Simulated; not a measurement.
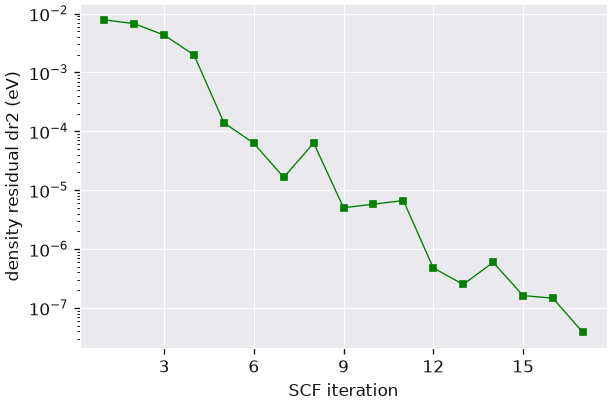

The plot shows the SCF iterations of a calculation: density residual dr2. The starting density is a sum of atomic densities corrected by a trained network.

Al3Cu2 (5 atoms in the cell), run with an electronic-structure code.

```
crystal:
  lattice:
    - [4.2723833444, 3.0e-09, 0.0]
    - [-2.1361916748, 3.6999925095, 0.0]
    - [0.0, 0.0, 5.2127062458]
  atoms:
    - { symbol: Al, position: [0.0, 0.0, 0.0] }
    - { symbol: Al, position: [0.3333333333, 0.6666666667, 0.3495665071] }
    - { symbol: Al, position: [0.6666666667, 0.3333333333, 0.6504334929] }
    - { symbol: Cu, position: [0.3333333333, 0.6666666667, 0.8378804588] }
    - { symbol: Cu, position: [0.6666666667, 0.3333333333, 0.1621195412] }
basis:
  ecutwfc: 420
kpoints:
  mp_grid: { grid: [12, 12, 8] }
hamiltonian:
  xc: pbe
  dispersion: d3bj
scf:
  occupations: { method: methfessel_paxton, width: 0.1 }
  mixing: { algorithm: msr1, beta: 0.05, ndim: 2 }
output:
  forces: true
  eigenvalues: true
  stress: true
```

Run as:
```bash
dft run input.yaml --threads 1 --pin off --max-ram 2560MiB --backend cpu --events-out ev --progress --plain --runs-dir out
```

> Did the calculation converge?

Converged, in 17 iterations. The residual falls unevenly and jumps up by a factor of two or more twice on the way down.

> Read the residual at the first and at the last step drawn.

It starts near 8 × 10⁻³ and ends near 4 × 10⁻⁸ eV.

Timing: the run behind this (5 atoms in its input) took 22 s of wall time on one thread of Intel Xeon Platinum 8488C (Sapphire Rapids), with a peak memory of 0.56 GiB. The host was shared, and the program was a development build.
